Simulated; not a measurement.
Geometry relaxation, with input and output: Eu3GdAl8Si8 (part 1 of 3)

- system: Eu3GdAl8Si8 (20 atoms in the cell)
- method: DFT PBEsol, scalar-relativistic, plane waves, PAW, spin-polarised

The structure derives from an entry of the Crystallography Open Database. It belongs to a series of runs on one base structure; here: 3 Eu, 1 Gd on the 4 sites of Eu, cell and atoms relaxed. Figures and captions count atoms from 1; the log counts them from 0 in places.

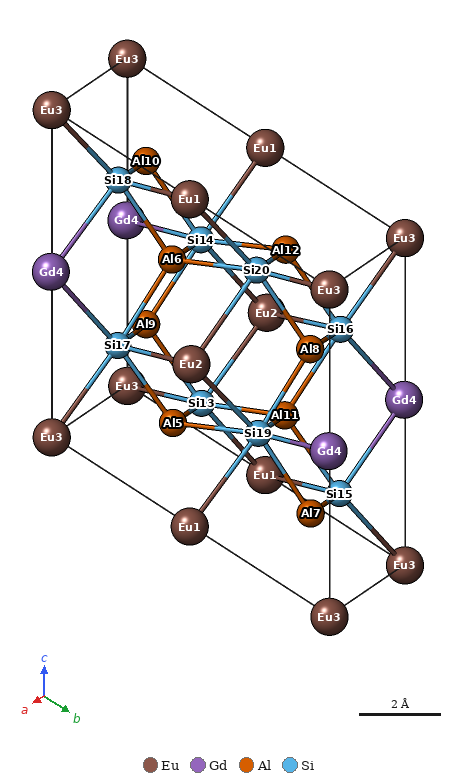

*The structure as given in the input (ball-and-stick view of the cell of the calculation, seen slightly off an axis; atoms are numbered from 1 in the order of the input). An atom can appear more than once, as a periodic image.*

Near neighbours in the periodic cell (some may lie outside the picture): Eu has 6 Si at 2.93 to 3.04 Å; Gd has 6 Si at 2.94 to 3.03 Å; Al has 4 Si at 2.45 to 2.59 Å; Si has 4 Al at 2.46 to 2.58 Å and 3 Eu at 2.93 to 3.00 Å; Si has 4 Al at 2.45 to 2.59 Å, 2 Eu at 2.94 to 3.04 Å and 1 Gd at 2.94 to 3.03 Å.

**Key numbers**

- outcome: converged
- electrons treated: 125
- free energy: −44397.5741 eV
- Fermi energy: 8.778 eV
- gap on the k-point mesh: none (metallic)
- net moment of the cell: 27.39 μB
- integrated absolute moment: 28.15 μB
- final volume: 406.48 Å³
- largest force (length of the vector) at the end: 0.012 eV/Å
- hardware: 8 threads of AMD EPYC (Zen 5), 32 GiB of memory available, shared host
- wall time: 63 s (CPU time 8.2 min)
- peak memory: 2.6 GiB

**Notes**

The electronic state found may not be the lowest one.

**Input file**
```yaml
crystal:
  lattice:
    - [0.0, 0.0, 6.787472264]
    - [-8.3303104237, 5.7e-09, 0.0]
    - [4.1651552069, -7.2142604512, 0.0]
  atoms:
    - { symbol: Eu, position: [0.0024946483, 0.4967841739, -0.0035415325], spin: 6.0 }
    - { symbol: Eu, position: [0.0001886229, 0.5017932434, 0.4949204305], spin: 6.0 }
    - { symbol: Eu, position: [-0.001242006, 0.9988293497, -0.0046949667], spin: 6.0 }
    - { symbol: Gd, position: [-0.0002769595, 0.9960004338, 0.4999484679], spin: 7.0 }
    - { symbol: Al, position: [0.6370424053, 0.3369872774, 0.1679681073] }
    - { symbol: Al, position: [0.6367217233, 0.3332089105, 0.6654647393] }
    - { symbol: Al, position: [0.6336624868, 0.8317521975, 0.1622315343] }
    - { symbol: Al, position: [0.6433563366, 0.8327982083, 0.6663936704] }
    - { symbol: Al, position: [0.3666647799, 0.1667482787, 0.3337539284] }
    - { symbol: Al, position: [0.3626585251, 0.1655280045, 0.8313767871] }
    - { symbol: Al, position: [0.3580838284, 0.6632601596, 0.3262516273] }
    - { symbol: Al, position: [0.3648884482, 0.6690548712, 0.8368174421] }
    - { symbol: Si, position: [0.2564321237, 0.3365011376, 0.1677521376] }
    - { symbol: Si, position: [0.2576601615, 0.3340292891, 0.6663737491] }
    - { symbol: Si, position: [0.2630228956, 0.8349089381, 0.1665927837] }
    - { symbol: Si, position: [0.2621287441, 0.8386960399, 0.6703323123] }
    - { symbol: Si, position: [0.7427271765, 0.1669037118, 0.3279964598] }
    - { symbol: Si, position: [0.742308127, 0.1686448533, 0.8342090728] }
    - { symbol: Si, position: [0.7369033901, 0.671224311, 0.3351779377] }
    - { symbol: Si, position: [0.739570603, 0.6661132079, 0.8312906803] }
basis:
  ecutwfc: 420
kpoints:
  mp_grid: { grid: [4, 3, 3] }
hamiltonian:
  xc: pbesol
scf:
  occupations: { method: gaussian, width: 0.05 }
  lower_state_search: "off"
output:
  forces: true
  stress: true
  eigenvalues: true
  populations: true
  hubbard: { sites: [{ species: Eu, l: f }, { species: Gd, l: f }] }
  write_density: true
  write_potential: true
  elf: true
  volumetric_format: npy
magnetization:
  spin_polarized: true
relax:
  adjacent_minimum: "off"
  f_tol: 0.03
  max_steps: 45
  cell: { stress_tol: 0.2 }
checkpoint:
  read: start.run
  write: ck
  compress: false
  write_wavefunctions: false
  write_every: 100000
```

Run as:
```bash
dft run input.yaml --threads 8 --pin off --max-ram 14336MiB --backend cpu --events-out ev --progress --plain --runs-dir out
```

**Log**
```
Eu: projections on atomic orbitals take those of the free atom [Kr 4d10] 4f7 5s2 5p6 5d0 6s2, of charge +0.00 (hamiltonian.pseudopotentials.projection_atoms); the dataset's partial waves leave at most 1.0e-3 of an orbital's norm unspanned inside its sphere
Gd: projections on atomic orbitals take those of the free atom [Kr 4d10] 4f7 5s2 5p6 5d1 6s2, of charge +0.00 (hamiltonian.pseudopotentials.projection_atoms); the dataset's partial waves leave at most 2.5e-4 of an orbital's norm unspanned inside its sphere
Engine: dft, x86_64-unknown-linux-gnu
Pseudopotentials: kind: paw
Pseudopotential: Eu, paw, valence charge 17, recommended cutoff 420 eV (normal), Eu.paw
Pseudopotential: Gd, paw, valence charge 18, recommended cutoff 420 eV (normal), Gd.paw
Pseudopotential: Al, paw, valence charge 3, recommended cutoff 420 eV (normal), Al.paw
Pseudopotential: Si, paw, valence charge 4, recommended cutoff 420 eV (normal), Si.paw
Functional definition: PBEsol
  exchange = pbesol_x
  correlation = pbesol_c
Crystal: 20 atoms, lattice volume = 407.907 Å³
Basis set: ecut = 420 eV, 7979 PW (Γ), exchange–correlation on 96×120×120 points (8 copies of the dense FFT grid, shifted against one another)
Bands: 95, of which v1, the nominal top of the filled ones, is band 63 counted from 1 (62 counted from 0)
Symmetry: 1 space group operations
Space group: P1 (ITA 1), of the structure as read, at distance tolerance 7.4e-5 Å
Magnetic group: BNS 1.1 (UNI 1), of the structure as read, at distance tolerance 7.4e-5 Å
k-points: 19 of 36 (time reversal used)
Non-local potential: Eu, projectors of the file, l = 0: 3, l = 1: 2, l = 2: 2, l = 3: 3
Non-local potential: Gd, projectors of the file, l = 0: 3, l = 1: 2, l = 2: 2, l = 3: 3
Non-local potential: Al, projectors of the file, l = 0: 2, l = 1: 2, l = 2: 1
Non-local potential: Si, projectors of the file, l = 0: 2, l = 1: 2, l = 2: 2
PAW form: soft (Blöchl's): semilocal exchange-correlation on the pseudo side does not see the compensation charge
PAW frozen core: Eu, regenerated for the run's functional, and the local potential with it (the file was generated under x = pbe(κ = 0.804, μ = 0.2195149727645171), c = pbe(β = 0.06672455060314922))
PAW frozen core: Gd, regenerated for the run's functional, and the local potential with it (the file was generated under x = pbe(κ = 0.804, μ = 0.2195149727645171), c = pbe(β = 0.06672455060314922))
PAW frozen core: Al, regenerated for the run's functional, and the local potential with it (the file was generated under x = pbe(κ = 0.804, μ = 0.2195149727645171), c = pbe(β = 0.06672455060314922))
PAW frozen core: Si, regenerated for the run's functional, and the local potential with it (the file was generated under x = pbe(κ = 0.804, μ = 0.2195149727645171), c = pbe(β = 0.06672455060314922))
PAW one-centre angular grid: Eu, 590 points (default); XC on 64 Gauss nodes
PAW one-centre angular grid: Gd, 590 points (default); XC on 64 Gauss nodes
PAW one-centre angular grid: Al, 110 points (default); XC on 64 Gauss nodes
PAW one-centre angular grid: Si, 110 points (default); XC on 64 Gauss nodes
Initial density: read from a saved state, or passed on in memory by an earlier SCF of this step, an earlier step, the calling program or the single point that the run made first
Starting moments: Σ|m| = 25 μB on 4 of 20 sites; this step starts from the density that it was given
Initial wavefunctions: pseudopotential atomic-orbital guess
Functional: x = pbesol(κ = 0.804, μ = 0.12345679012345678), c = pbesol(β = 0.046)
iter 1 solved again at ethr=1.07e-3 eV; its pass at ethr=3.10e-3 eV (dr2=1.34e0 eV) is discarded
SCF iter   1: F=—  HF=-44397.640378 eV  |F-HF|=—  |Δ(HF+E_count)|=         —  Δρ=1.13e-2 (↑1.13e-2 ↓5.01e-3)  dr2=1.23e0  dr2_m=1.20e-1  M=27.819 μB ∫|m|=28.427 μB  β_m=0.30  ethr=1.07e-3  ⟨swp⟩=1.7  Hψ=21042  notcnv=0
preconditioner: auto → Kerker (q_TF=auto, 2.240 Å⁻¹)  [metal: Δε(μ)=0.003 eV  Ē_g=7.262 eV  σ=0.050 eV  W_gap=0.04  n_scr=70 (ndim 8)  ℏωp=18.6 eV  f_vac=0.000  D(μ)=8.50/eV (n_scr^D=46)]
spin=Collinear: Kerker preconditioning applied to the charge; magnetization (m = ρ↑ − ρ↓) channel mixes plain (no charge-response kernel on spin).
SCF iter   2: F=—  HF=-44397.622165 eV  |F-HF|=—  |Δ(HF+E_count)|=   1.82e-2  Δρ=1.50e-2 (↑1.50e-2 ↓3.42e-3)  dr2=1.18e0  dr2_m=2.05e-1  M=27.248 μB ∫|m|=27.768 μB  β_m=0.21  ethr=9.88e-4  ⟨swp⟩=4.7  Hψ=6746  notcnv=0  defer=42
SCF iter   3: F=—  HF=-44397.539610 eV  |F-HF|=—  |Δ(HF+E_count)|=   8.26e-2  Δρ=3.31e-3 (↑2.54e-3 ↓3.31e-3)  dr2=3.19e-1  dr2_m=4.17e-3  M=27.446 μB ∫|m|=28.115 μB  β_m=0.18  ethr=9.46e-4  ⟨swp⟩=2.2  Hψ=4729  notcnv=0  defer=456
SCF iter   4: F=—  HF=-44397.496268 eV  |F-HF|=—  |Δ(HF+E_count)|=   4.33e-2  Δρ=3.63e-3 (↑3.63e-3 ↓2.01e-3)  dr2=1.78e-1  dr2_m=1.15e-2  M=27.406 μB ∫|m|=28.104 μB  β_m=0.24  ethr=2.55e-4  ⟨swp⟩=1.9  Hψ=3645  notcnv=0  defer=553
SCF iter   5: F=—  HF=-44397.471683 eV  |F-HF|=—  |Δ(HF+E_count)|=   2.46e-2  Δρ=2.56e-3 (↑2.56e-3 ↓7.67e-4)  dr2=5.23e-2  dr2_m=5.98e-3  M=27.413 μB ∫|m|=28.141 μB  β_m=0.22  ethr=1.43e-4  ⟨swp⟩=2.7  Hψ=5178  notcnv=0  defer=553
SCF iter   6: F=—  HF=-44397.467914 eV  |F-HF|=—  |Δ(HF+E_count)|=   3.77e-3  Δρ=9.73e-4 (↑9.73e-4 ↓4.53e-4)  dr2=1.09e-2  dr2_m=7.45e-4  M=27.401 μB ∫|m|=28.145 μB  β_m=0.36  ethr=4.18e-5  ⟨swp⟩=1.5  Hψ=3578  notcnv=0  defer=553
SCF iter   7: F=—  HF=-44397.468856 eV  |F-HF|=—  |Δ(HF+E_count)|=   9.42e-4  Δρ=3.57e-3 (↑3.57e-3 ↓3.76e-4)  dr2=6.65e-2  dr2_m=1.18e-2  M=27.388 μB ∫|m|=28.136 μB  β_m=0.24  ethr=8.76e-6  ⟨swp⟩=2.1  Hψ=3983  notcnv=0  defer=553  recentre
SCF iter   8: F=—  HF=-44397.466651 eV  |F-HF|=—  |Δ(HF+E_count)|=   2.21e-3  Δρ=8.34e-4 (↑8.34e-4 ↓2.36e-4)  dr2=5.00e-3  dr2_m=6.05e-4  M=27.391 μB ∫|m|=28.143 μB  β_m=0.24  ethr=8.76e-6  ⟨swp⟩=2.1  Hψ=3846  notcnv=0  defer=554
SCF iter   9: F=—  HF=-44397.466421 eV  |F-HF|=—  |Δ(HF+E_count)|=   2.30e-4  Δρ=2.39e-4 (↑2.39e-4 ↓1.36e-4)  dr2=5.48e-4  dr2_m=4.39e-5  M=27.392 μB ∫|m|=28.149 μB  β_m=0.54  ethr=4.00e-6  ⟨swp⟩=1.0  Hψ=3280  notcnv=0  defer=554
SCF iter  10: F=—  HF=-44397.466392 eV  |F-HF|=—  |Δ(HF+E_count)|=   2.89e-5  Δρ=3.08e-4 (↑3.08e-4 ↓6.21e-5)  dr2=5.70e-4  dr2_m=8.63e-5  M=27.401 μB ∫|m|=28.159 μB  β_m=0.63  ethr=4.39e-7  ⟨swp⟩=2.2  Hψ=5091  notcnv=0  defer=560
SCF iter  11: F=—  HF=-44397.466620 eV  |F-HF|=—  |Δ(HF+E_count)|=   2.28e-4  Δρ=9.19e-4 (↑9.19e-4 ↓4.96e-5)  dr2=3.73e-3  dr2_m=7.87e-4  M=27.376 μB ∫|m|=28.129 μB  β_m=0.39  ethr=4.39e-7  ⟨swp⟩=2.0  Hψ=5709  notcnv=0  defer=560  recentre
SCF iter  12: F=—  HF=-44397.466367 eV  |F-HF|=—  |Δ(HF+E_count)|=   2.53e-4  Δρ=1.17e-4 (↑1.17e-4 ↓2.91e-5)  dr2=7.60e-5  dr2_m=1.35e-5  M=27.396 μB ∫|m|=28.153 μB  β_m=0.50  ethr=4.39e-7  ⟨swp⟩=2.1  Hψ=4833  notcnv=0  defer=560
SCF iter  13: F=—  HF=-44397.466215 eV  |F-HF|=—  |Δ(HF+E_count)|=   1.52e-4  Δρ=8.75e-5 (↑8.75e-5 ↓1.30e-5)  dr2=4.04e-5  dr2_m=7.34e-6  M=27.395 μB ∫|m|=28.150 μB  β_m=0.42  ethr=6.08e-8  ⟨swp⟩=1.0  Hψ=3368  notcnv=0  defer=564
SCF iter  14: F=—  HF=-44397.466214 eV  |F-HF|=—  |Δ(HF+E_count)|=   1.31e-6  Δρ=2.18e-5 (↑2.18e-5 ↓6.64e-6)  dr2=2.45e-6  dr2_m=4.89e-7  M=27.394 μB ∫|m|=28.150 μB  β_m=0.60  ethr=3.23e-8  ⟨swp⟩=1.0  Hψ=3028  notcnv=0  defer=564
SCF iter  15: F=—  HF=-44397.466214 eV  |F-HF|=—  |Δ(HF+E_count)|=   2.09e-7  Δρ=2.39e-5 (↑2.39e-5 ↓6.55e-6)  dr2=3.08e-6  dr2_m=5.57e-7  M=27.394 μB ∫|m|=28.149 μB  β_m=0.60  ethr=1.96e-9  ⟨swp⟩=1.7  Hψ=4052  notcnv=0  defer=564
SCF iter  16: F=—  HF=-44397.466214 eV  |F-HF|=—  |Δ(HF+E_count)|=   5.28e-8  Δρ=1.72e-5 (↑1.72e-5 ↓1.47e-6)  dr2=1.46e-6  dr2_m=2.73e-7  M=27.394 μB ∫|m|=28.149 μB  β_m=0.56  ethr=1.96e-9  ⟨swp⟩=1.5  Hψ=3843  notcnv=0  defer=564
SCF iter  17: F=—  HF=-44397.466214 eV  |F-HF|=—  |Δ(HF+E_count)|=   1.32e-8  Δρ=1.84e-5 (↑1.84e-5 ↓2.34e-6)  dr2=1.72e-6  dr2_m=3.20e-7  M=27.394 μB ∫|m|=28.150 μB  β_m=0.37  ethr=1.17e-9  ⟨swp⟩=1.5  Hψ=3345  notcnv=0  defer=564
SCF iter  18: F=—  HF=-44397.466214 eV  |F-HF|=—  |Δ(HF+E_count)|=   6.07e-8  Δρ=6.17e-6 (↑6.17e-6 ↓9.12e-7)  dr2=1.97e-7  dr2_m=3.61e-8  M=27.394 μB ∫|m|=28.150 μB  β_m=0.52  ethr=1.17e-9  ⟨swp⟩=1.0  Hψ=3028  notcnv=0  defer=564
SCF iter  19: F=-44397.466214 eV  HF=-44397.466214 eV  |F-HF|=1.57e-8  |Δ(HF+E_count)|=   6.26e-9  Δρ=1.54e-6 (↑1.54e-6 ↓5.02e-7)  dr2=1.61e-8  dr2_m=2.18e-9  M=27.394 μB ∫|m|=28.150 μB  ethr=8.00e-11  ⟨swp⟩=18.5  Hψ=27576  notcnv=0
SCF 1 converged in 19 iterations: F = -44397.466214 eV  dr2 = 1.61e-8
  greatest PAW one-centre occupation: 1.000 electrons in one spin orbital (limit 2), on the Eu atom at site 0 (counted from 0), in its partial waves of l = 0
relax step   1: F+E_penalty+E_count = -44397.46621416 eV  Δ(F+E_penalty+E_count) = +0.000e0 eV  max|allowed force component| = 4.737e-1 eV/Å  Δτ_max = 0.0000 Å  P = -0.210 GPa  Ω = 407.907 Å³  (19 SCF iters, dr2 threshold 1.00e-7 eV, accepted)
Crystal: 20 atoms, lattice volume = 405.208 Å³
Basis set: ecut = 420 eV, 7895 PW (Γ), exchange–correlation on 96×120×120 points (8 copies of the dense FFT grid, shifted against one another)
Initial density: handed on by an earlier stage of this run
Initial wavefunctions: those handed on with the density
iter 1 solved again at ethr=3.26e-4 eV; its pass at ethr=3.10e-3 eV (dr2=4.08e-1 eV) is discarded
SCF iter   1: F=—  HF=-44394.745781 eV  |F-HF|=—  |Δ(HF+E_count)|=         —  Δρ=4.13e-2 (↑4.13e-2 ↓3.97e-2)  dr2=4.20e-1  dr2_m=6.05e0  M=27.395 μB ∫|m|=28.143 μB  β_m=0.30  ethr=3.26e-4  ⟨swp⟩=3.6  Hψ=19967  notcnv=0  defer=4
preconditioner: auto → Kerker (q_TF=auto, 2.243 Å⁻¹)  [metal: Δε(μ)=0.020 eV  Ē_g=7.260 eV  σ=0.050 eV  W_gap=0.22  n_scr=70 (ndim 8)  ℏωp=18.6 eV  f_vac=0.000  D(μ)=7.99/eV (n_scr^D=46)]
spin=Collinear: Kerker preconditioning applied to the charge; magnetization (m = ρ↑ − ρ↓) channel mixes plain (no charge-response kernel on spin).
SCF iter   2: F=—  HF=-44396.128719 eV  |F-HF|=—  |Δ(HF+E_count)|=    1.38e0  Δρ=3.00e-2 (↑3.00e-2 ↓2.88e-2)  dr2=2.50e-1  dr2_m=3.18e0  M=27.441 μB ∫|m|=28.198 μB  β_m=0.65  ethr=3.26e-4  ⟨swp⟩=3.8  Hψ=7586  notcnv=0  defer=19
SCF iter   3: F=—  HF=-44400.734175 eV  |F-HF|=—  |Δ(HF+E_count)|=    4.61e0  Δρ=2.93e-1 (↑2.93e-1 ↓1.74e-1)  dr2=6.16e2  dr2_m=1.07e2  M=17.078 μB ∫|m|=17.737 μB  β_m=0.34  ethr=2.00e-4  ⟨swp⟩=5.7  Hψ=11665  notcnv=0  defer=368  recentre
SCF iter   4: F=—  HF=-44397.704469 eV  |F-HF|=—  |Δ(HF+E_count)|=    3.03e0  Δρ=3.06e-2 (↑3.06e-2 ↓3.75e-3)  dr2=4.72e0  dr2_m=8.76e-1  M=27.332 μB ∫|m|=27.976 μB  β_m=0.22  ethr=2.00e-4  ⟨swp⟩=4.9  Hψ=8479  notcnv=0  defer=635
SCF iter   5: F=—  HF=-44397.555691 eV  |F-HF|=—  |Δ(HF+E_count)|=   1.49e-1  Δρ=6.03e-3 (↑6.03e-3 ↓2.87e-3)  dr2=2.35e-1  dr2_m=3.73e-2  M=27.581 μB ∫|m|=28.324 μB  β_m=0.18  ethr=2.00e-4  ⟨swp⟩=3.9  Hψ=5982  notcnv=0  defer=574
SCF iter   6: F=—  HF=-44397.542784 eV  |F-HF|=—  |Δ(HF+E_count)|=   1.29e-2  Δρ=4.37e-3 (↑4.37e-3 ↓2.38e-3)  dr2=1.30e-1  dr2_m=2.21e-2  M=27.440 μB ∫|m|=28.206 μB  β_m=0.18  ethr=1.88e-4  ⟨swp⟩=2.4  Hψ=3816  notcnv=0  defer=574
SCF iter   7: F=—  HF=-44397.538626 eV  |F-HF|=—  |Δ(HF+E_count)|=   4.16e-3  Δρ=3.19e-3 (↑3.19e-3 ↓2.23e-3)  dr2=8.29e-2  dr2_m=1.34e-2  M=27.471 μB ∫|m|=28.232 μB  β_m=0.22  ethr=1.04e-4  ⟨swp⟩=1.7  Hψ=3681  notcnv=0  defer=574
SCF iter   8: F=—  HF=-44397.533122 eV  |F-HF|=—  |Δ(HF+E_count)|=   5.50e-3  Δρ=3.38e-3 (↑3.38e-3 ↓1.51e-3)  dr2=6.74e-2  dr2_m=1.34e-2  M=27.387 μB ∫|m|=28.147 μB  β_m=0.37  ethr=6.63e-5  ⟨swp⟩=2.1  Hψ=4181  notcnv=0  defer=574
SCF iter   9: F=—  HF=-44397.531568 eV  |F-HF|=—  |Δ(HF+E_count)|=   1.55e-3  Δρ=1.92e-3 (↑1.92e-3 ↓1.23e-3)  dr2=2.70e-2  dr2_m=5.03e-3  M=27.426 μB ∫|m|=28.187 μB  β_m=0.46  ethr=5.40e-5  ⟨swp⟩=1.7  Hψ=3869  notcnv=0  defer=574
SCF iter  10: F=—  HF=-44397.531712 eV  |F-HF|=—  |Δ(HF+E_count)|=   1.44e-4  Δρ=1.48e-3 (↑1.48e-3 ↓1.24e-3)  dr2=2.07e-2  dr2_m=3.40e-3  M=27.425 μB ∫|m|=28.187 μB  β_m=0.47  ethr=2.16e-5  ⟨swp⟩=1.5  Hψ=3201  notcnv=0  defer=574
SCF iter  11: F=—  HF=-44397.530907 eV  |F-HF|=—  |Δ(HF+E_count)|=   8.05e-4  Δρ=1.89e-3 (↑1.89e-3 ↓3.38e-4)  dr2=1.81e-2  dr2_m=3.26e-3  M=27.368 μB ∫|m|=28.113 μB  β_m=0.38  ethr=1.66e-5  ⟨swp⟩=2.4  Hψ=5917  notcnv=0  defer=574
SCF iter  12: F=—  HF=-44397.529817 eV  |F-HF|=—  |Δ(HF+E_count)|=   1.09e-3  Δρ=7.44e-4 (↑7.44e-4 ↓1.17e-4)  dr2=2.83e-3  dr2_m=5.14e-4  M=27.383 μB ∫|m|=28.136 μB  β_m=0.54  ethr=1.45e-5  ⟨swp⟩=1.5  Hψ=4118  notcnv=0  defer=574
SCF iter  13: F=—  HF=-44397.529662 eV  |F-HF|=—  |Δ(HF+E_count)|=   1.55e-4  Δρ=3.04e-4 (↑3.04e-4 ↓3.10e-5)  dr2=4.61e-4  dr2_m=8.58e-5  M=27.388 μB ∫|m|=28.143 μB  β_m=0.52  ethr=2.27e-6  ⟨swp⟩=2.0  Hψ=3270  notcnv=0  defer=574
SCF iter  14: F=—  HF=-44397.528686 eV  |F-HF|=—  |Δ(HF+E_count)|=   9.77e-4  Δρ=2.41e-5 (↑2.41e-5 ↓1.33e-5)  dr2=5.13e-6  dr2_m=5.33e-7  M=27.390 μB ∫|m|=28.145 μB  β_m=0.69  ethr=3.69e-7  ⟨swp⟩=1.0  Hψ=3353  notcnv=0  defer=574
iter 15 did not close the SCF: its close was put off until two iterations running show no level that it waits for move by more than its bar (scf_convergence_deferred on its scf_iter line)
SCF iter  15: F=-44397.528685 eV  HF=-44397.528686 eV  |F-HF|=1.51e-6  |Δ(HF+E_count)|=   5.28e-7  Δρ=1.64e-5 (↑1.64e-5 ↓3.90e-6)  dr2=1.53e-6  dr2_m=2.58e-7  M=27.390 μB ∫|m|=28.145 μB  β_m=0.77  ethr=1.60e-9  ⟨swp⟩=21.6  Hψ=39880  notcnv=0
SCF iter  16: F=—  HF=-44397.528686 eV  |F-HF|=—  |Δ(HF+E_count)|=   7.84e-8  Δρ=2.85e-5 (↑2.85e-5 ↓1.51e-6)  dr2=4.00e-6  dr2_m=7.49e-7  M=27.390 μB ∫|m|=28.145 μB  β_m=0.55  ethr=1.23e-9  ⟨swp⟩=1.5  Hψ=3419  notcnv=0  recentre
SCF iter  17: F=-44397.528686 eV  HF=-44397.528686 eV  |F-HF|=4.64e-7  |Δ(HF+E_count)|=   1.27e-7  Δρ=9.05e-6 (↑9.05e-6 ↓7.88e-7)  dr2=4.40e-7  dr2_m=7.44e-8  M=27.390 μB ∫|m|=28.145 μB  ethr=1.23e-9  ⟨swp⟩=8.6  Hψ=23434  notcnv=0
SCF 2 converged in 17 iterations: F = -44397.528686 eV  dr2 = 4.40e-7
  greatest PAW one-centre occupation: 1.000 electrons in one spin orbital (limit 2), on the Eu atom at site 1 (counted from 0), in its partial waves of l = 0
relax step   2: F+E_penalty+E_count = -44397.52868577 eV  Δ(F+E_penalty+E_count) = -6.247e-2 eV  max|allowed force component| = 4.238e-1 eV/Å  Δτ_max = 0.1018 Å  P = +0.242 GPa  Ω = 405.208 Å³  energy of the carried Pulay correction = +7.180e-4 eV  (17 SCF iters, dr2 threshold 2.00e-6 eV, accepted)
```
